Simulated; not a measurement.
# WCl2O2: single points with varied inputs, part 2 of 2

Gaussian basis; the settings change from run to run. The steps go on from the part before.

### 7 revPBE/x2c-TZVPPall

This run has charge -1, multiplicity 2, restricted open-shell orbitals.

in.yaml

```yaml
crystal:
  periodic: [false, false, false]
  atoms:
    - {symbol: O, position_ang: [-0.125595, -0.662650, 1.609716]}
    - {symbol: W, position_ang: [0.064699, -0.073690, 0.034767]}
    - {symbol: O, position_ang: [1.461222, -0.796397, -0.590507]}
    - {symbol: Cl, position_ang: [-1.708955, -0.700315, -1.206288]}
    - {symbol: Cl, position_ang: [0.358528, 2.159351, 0.110913]}
basis:
  gaussian: {orbitals: x2c-TZVPPall}
total_charge: -1
magnetization: {spin_polarized: false, initial_magnetization: 1}
hamiltonian: {xc: {name: revPBE}}
output: {forces: true}
```

Launch:

```console
> dft run in.yaml --threads 4 --pin off --events-out ev --progress --plain --max-ram 10444MiB
```

The log of the run:

```text
Functional definition: revPBE
  name "revPBE"
  cite "Zhang & Yang, Phys. Rev. Lett. 80, 890 (1998) doi:10.1103/PhysRevLett.80.890"
  cite "Perdew, Burke & Ernzerhof, Phys. Rev. Lett. 77, 3865 (1996) doi:10.1103/PhysRevLett.77.3865"
  parameter kappa = 1.245
  parameter beta = 0.06672455060314922
  exchange = pbe_x(kappa = kappa, mu = beta*pi^2/3)
  correlation = pbe_c(beta = beta)
1687 factors; their error is unknown
mean field evaluation 1: about -468571.1657 eV, gradient 8.4e1 eV
mean field evaluation 2: about -468285.6080 eV, gradient 3.6e2 eV
mean field evaluation 4: about -468580.5268 eV, gradient 1.8e1 eV
mean field evaluation 8: about -468581.1732 eV, gradient 3.8e-1 eV
mean field evaluation 16: about -468581.1644 eV, gradient 5.8e-4 eV
mean field evaluation 32: about -468579.9818 eV, gradient 1.0e1 eV
mean field evaluation 64: about -468557.9557 eV, gradient 3.6e1 eV
mean field -468581.16438566 eV, -17220.0401754523 hartree, gradient 6.3e-5 eV, S^2 0.750000; 5 other end points of the search recorded, 0 dependent functions left out
the calculation of the forces begins
reference -468581.16445938 eV, -17220.0401781612 hartree; 63, 62 occupied and 180, 181 virtual orbitals, 1687 factors
Total energy: -468581.16445938 eV, -17220.0401781612 hartree
Relativity: scalar
Atom 0 at    -0.125595    -0.662650     1.609716 Å, force    -0.967350    -0.787241     3.228315 eV/Å
Atom 1 at     0.064699    -0.073690     0.034767 Å, force     0.073404    -0.083796     0.058046 eV/Å
Atom 2 at     1.461222    -0.796397    -0.590507 Å, force     2.703543    -1.096683    -1.861652 eV/Å
Atom 3 at    -1.708955    -0.700315    -1.206288 Å, force    -1.784537    -0.232987    -1.272855 eV/Å
Atom 4 at     0.358528     2.159351     0.110913 Å, force    -0.025061     2.200708    -0.151854 eV/Å
Dipole moment:    -0.136147     0.148435    -0.107214 e Å
```

Run time: 16 s. Hardware: 4 threads of Arm Neoverse V1, shared host; peak memory 0.68 GiB.

Largest force 3.461 eV/Å.

### 8 B97M-V/def2-TZVPD

This run has atoms shaken by 0.03 Å.

in.yaml

```yaml
crystal:
  periodic: [false, false, false]
  atoms:
    - {symbol: O, position_ang: [-0.118674, -0.634644, 1.596953]}
    - {symbol: W, position_ang: [0.061996, -0.105781, 0.046308]}
    - {symbol: O, position_ang: [1.507415, -0.808356, -0.582194]}
    - {symbol: Cl, position_ang: [-1.718680, -0.708901, -1.188849]}
    - {symbol: Cl, position_ang: [0.324288, 2.147397, 0.082912]}
basis:
  gaussian: {orbitals: def2-TZVPD}
hamiltonian: {xc: {name: B97M-V}}
output: {forces: true}
```

The command is unchanged.

The log of the run:

```text
Functional definition: B97M-V
  name "B97M-V"
  cite "Mardirossian & Head-Gordon, J. Chem. Phys. 142, 074111 (2015) doi:10.1063/1.4907719"
  cite "Becke, J. Chem. Phys. 107, 8554 (1997) doi:10.1063/1.475007"
  cite "Vydrov & Van Voorhis, J. Chem. Phys. 133, 244103 (2010) doi:10.1063/1.3521275"
  # Of w^i u^j: cxij and so on, Table III.
  parameter cx00 = 1.000
  parameter cx01 = 1.308
  parameter cx02 = 1.901
  parameter cx10 = 0.416
  parameter cx11 = 3.070
  parameter css00 = 1.000
  parameter css02 = -1.855
  parameter css10 = -5.668
  parameter css32 = -20.497
  parameter css42 = -20.364
  parameter cos00 = 1.000
  parameter cos01 = 1.573
  parameter cos03 = -6.298
  parameter cos10 = 2.535
  parameter cos32 = -6.427
  parameter b = 6.0
  parameter c = 0.01
  gx(w, u) = cx00 + cx01*u + cx02*u^2 + (cx10 + cx11*u)*w
  gss(w, u) = css00 + css02*u^2 + css10*w + (css32*w^3 + css42*w^4)*u^2
  gos(w, u) = cos00 + cos01*u + cos03*u^3 + cos10*w + cos32*w^3*u^2
  exchange = spin_sum(e_x_unif_s*gx(b97_w, b97_u_x))
  correlation = spin_sum(e_c_pw_mod_same_spin*gss(b97_w, b97_u_same))
      + integral(e_c_pw_mod_opposite_spin*gos(b97_w_opposite, b97_u_opposite)) + vv10(b, c)
1274 factors; their error is unknown
mean field evaluation 1: about -30948.7881 eV, gradient 1.0e2 eV
mean field evaluation 2: about -30603.8777 eV, gradient 3.5e2 eV
mean field evaluation 4: about -30965.7282 eV, gradient 1.8e1 eV
mean field evaluation 8: about -30966.3751 eV, gradient 4.5e-1 eV
mean field evaluation 16: about -30966.3650 eV, gradient 1.9e-3 eV
mean field -30966.36495850 eV, -1137.9929224688 hartree, gradient 2.7e-5 eV, S^2 0.000000; 0 other end points of the search recorded, 0 dependent functions left out
the calculation of the forces begins
reference -30966.36506533 eV, -1137.9929263946 hartree; 32, 32 occupied and 183, 183 virtual orbitals, 1274 factors
Total energy: -30966.36506533 eV, -1137.9929263946 hartree
Atom 0 at    -0.118674    -0.634644     1.596953 Å, force    -0.322650    -1.176614     3.050584 eV/Å
Atom 1 at     0.061996    -0.105781     0.046308 Å, force     1.579433     1.104475    -3.415193 eV/Å
Atom 2 at     1.507415    -0.808356    -0.582194 Å, force    -0.994434     0.319847     0.487444 eV/Å
Atom 3 at    -1.718680    -0.708901    -1.188849 Å, force    -0.236520    -0.168300    -0.144246 eV/Å
Atom 4 at     0.324288     2.147397     0.082912 Å, force    -0.025830    -0.079407     0.021412 eV/Å
Dipole moment:    -0.286254     0.203834    -0.120738 e Å
```

It took 12 s on 4 threads of Arm Neoverse V1, shared host; peak memory 0.42 GiB.

Largest force 3.921 eV/Å, dipole 1.78 D.

### 9 LC-wPBE/x2c-TZVPPall

Set apart from the defaults: atoms shaken by 0.03 Å.

in.yaml

```yaml
crystal:
  periodic: [false, false, false]
  atoms:
    - {symbol: O, position_ang: [-0.123689, -0.691904, 1.590264]}
    - {symbol: W, position_ang: [0.058185, -0.073804, 0.042796]}
    - {symbol: O, position_ang: [1.484460, -0.844937, -0.587840]}
    - {symbol: Cl, position_ang: [-1.655672, -0.739609, -1.181944]}
    - {symbol: Cl, position_ang: [0.430688, 2.157782, 0.077929]}
basis:
  gaussian: {orbitals: x2c-TZVPPall}
hamiltonian: {xc: {name: LC-wPBE}}
```

Same command.

The log of the run:

```text
Functional definition: LC-wPBE
  name "LC-wPBE"
  cite "Vydrov & Scuseria, J. Chem. Phys. 125, 234109 (2006) doi:10.1063/1.2409292"
  cite "Heyd & Scuseria, J. Chem. Phys. 120, 7274 (2004) doi:10.1063/1.1668634"
  cite "Ernzerhof & Perdew, J. Chem. Phys. 109, 3313 (1998) doi:10.1063/1.476928"
  cite "Perdew, Burke & Ernzerhof, Phys. Rev. Lett. 77, 3865 (1996) doi:10.1103/PhysRevLett.77.3865"
  parent pbe
  parameter omega = 0.4/bohr
  exchange = pbe_x_sr(omega) + exact_x_lr(omega)
  correlation = pbe_c
1687 factors; their error is unknown
290 factors; integrals over basis functions are off by at most 4.2e-4 eV
mean field evaluation 1: about -468539.0960 eV, gradient 1.1e2 eV
mean field evaluation 2: about -468405.2301 eV, gradient 3.2e2 eV
mean field evaluation 4: about -468556.6692 eV, gradient 1.2e1 eV
mean field evaluation 8: about -468556.8578 eV, gradient 3.4e-1 eV
mean field evaluation 16: about -468556.8519 eV, gradient 7.5e-4 eV
mean field -468556.85193695 eV, -17219.1467094415 hartree, gradient 4.6e-5 eV, S^2 0.000000; 0 other end points of the search recorded, 0 dependent functions left out
reference -468556.85193696 eV, -17219.1467094419 hartree; 62, 62 occupied and 181, 181 virtual orbitals, 1687 factors
Total energy: -468556.85193696 eV, -17219.1467094419 hartree
Relativity: scalar
```

Wall time 5.5 s (4 threads of Arm Neoverse V1, shared host); peak memory 0.61 GiB.

### 10 PBE-QIDH/def2-SVPD

in.yaml

```yaml
crystal:
  periodic: [false, false, false]
  atoms:
    - {symbol: O, position_ang: [-0.125595, -0.662650, 1.609716]}
    - {symbol: W, position_ang: [0.064699, -0.073690, 0.034767]}
    - {symbol: O, position_ang: [1.461222, -0.796397, -0.590507]}
    - {symbol: Cl, position_ang: [-1.708955, -0.700315, -1.206288]}
    - {symbol: Cl, position_ang: [0.358528, 2.159351, 0.110913]}
basis:
  gaussian: {orbitals: def2-SVPD}
hamiltonian: {xc: {name: PBE-QIDH}}
output: {forces: true}
```

The command is unchanged.

The log of the run:

```text
Functional definition: PBE-QIDH
  name "PBE-QIDH"
  cite "Brémond, Sancho-García, Pérez-Jiménez & Adamo, J. Chem. Phys. 141, 031101 (2014) doi:10.1063/1.4890314"
  cite "Perdew, Burke & Ernzerhof, Phys. Rev. Lett. 77, 3865 (1996) doi:10.1103/PhysRevLett.77.3865"
  parameter a = 3^(-1/3)
  parameter c = 1/3
  exchange = (1 - a)*pbe_x + a*exact_x
  correlation = (1 - c)*pbe_c + c*(mp2_os + mp2_ss)
1252 factors; integrals over basis functions are off by at most 7.3e-4 eV
mean field evaluation 1: about -30911.2876 eV, gradient 8.3e1 eV
mean field evaluation 2: about -30911.5183 eV, gradient 8.4e1 eV
mean field evaluation 4: about -30924.9949 eV, gradient 7.7e0 eV
mean field evaluation 8: about -30925.1518 eV, gradient 8.5e-1 eV
mean field evaluation 16: about -30925.1541 eV, gradient 4.8e-3 eV
mean field -30925.15407540 eV, -1136.4784504488 hartree, gradient 5.7e-6 eV, S^2 0.000000; 0 other end points of the search recorded, 0 dependent functions left out
12 core orbitals not correlated: weight in the atoms' cores, before any rotation towards them, 1.000 or more for the frozen orbitals, at most 0.000 for the correlated occupied ones
reference -30925.15409249 eV, -1136.4784510767 hartree; 20, 20 occupied and 103, 103 virtual orbitals, 1252 factors
second order -34.77299664 eV of doubles, -0.00000000 eV of singles
the calculation of the forces begins
Total energy: -30936.74509137 eV, -1136.9044124288 hartree
Atom 0 at    -0.125595    -0.662650     1.609716 Å, force     0.014863    -0.288473     0.607964 eV/Å
Atom 1 at     0.064699    -0.073690     0.034767 Å, force    -0.404177     0.430613    -0.317657 eV/Å
Atom 2 at     1.461222    -0.796397    -0.590507 Å, force     0.563571    -0.334775    -0.152919 eV/Å
Atom 3 at    -1.708955    -0.700315    -1.206288 Å, force    -0.264215    -0.148207    -0.181570 eV/Å
Atom 4 at     0.358528     2.159351     0.110913 Å, force     0.089957     0.340842     0.044181 eV/Å
Dipole moment:    -0.178378     0.194389    -0.140464 e Å
```

It took 8 s on 4 threads of Arm Neoverse V1, shared host; peak memory 0.51 GiB.

Largest force 0.673 eV/Å, dipole 1.44 D.

### 11 The runs in one table

```tsv
level	charge	multiplicity	geometry	functions	energy (eV)	time
PBE-QIDH/def2-TZVPP	0	1	relaxed	202	-30953.516	20 s
PBE-QIDH/def2-SVPD	1	2	relaxed	135	-30924.382	27 s
r2SCANh/x2c-TZVPPall	1	2	relaxed	243	-468558.058	97 s
rPW86-PBE/def2-mTZVPP	0	1	relaxed, point charge	138	-30998.657	5.5 s
B3LYP/def2-mTZVP	0	3	relaxed	128	-30970.100	13 s
revPBE/x2c-TZVPPall	-1	2	relaxed	243	-468581.164	16 s
B97M-V/def2-TZVPD	0	1	shaken	215	-30966.365	12 s
LC-wPBE/x2c-TZVPPall	0	1	shaken	243	-468556.852	5.5 s
PBE-QIDH/def2-SVPD	0	1	relaxed	135	-30936.745	8 s
```

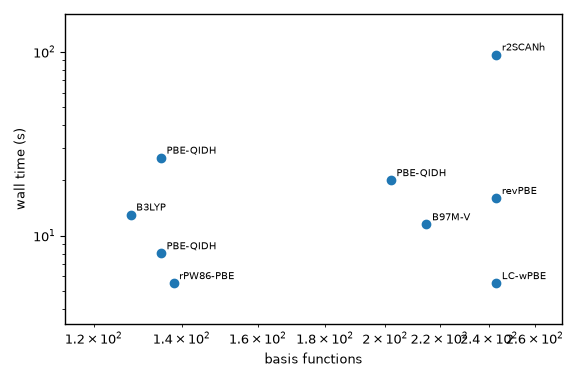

Wall time against the number of basis functions (shared host).

### 12 What came out

The summary covers parts 1 to 2.

| quantity | value |
| --- | --- |
| runs | 9 |
| quickest | rPW86-PBE/def2-mTZVPP, 5.5 s |
| slowest | r2SCANh/x2c-TZVPPall, 97 s |
| spread of total energies, same state and geometry | 16.8 eV |
| dipole, same state and geometry | 1.44 to 1.54 D |

Run time spans a factor of 18, from rPW86-PBE/def2-mTZVPP to r2SCANh/x2c-TZVPPall. The jobs differ in tasks and options as well as level. The totals spread over 17 eV; they can't be compared across methods or bases. At the PBE0-D4/def2-TZVP geometry and in the same state, runs without warnings or point charges leave forces up to 0.67 eV/Å (PBE-QIDH/def2-SVPD), against 3.9 eV/Å where the atoms were moved.
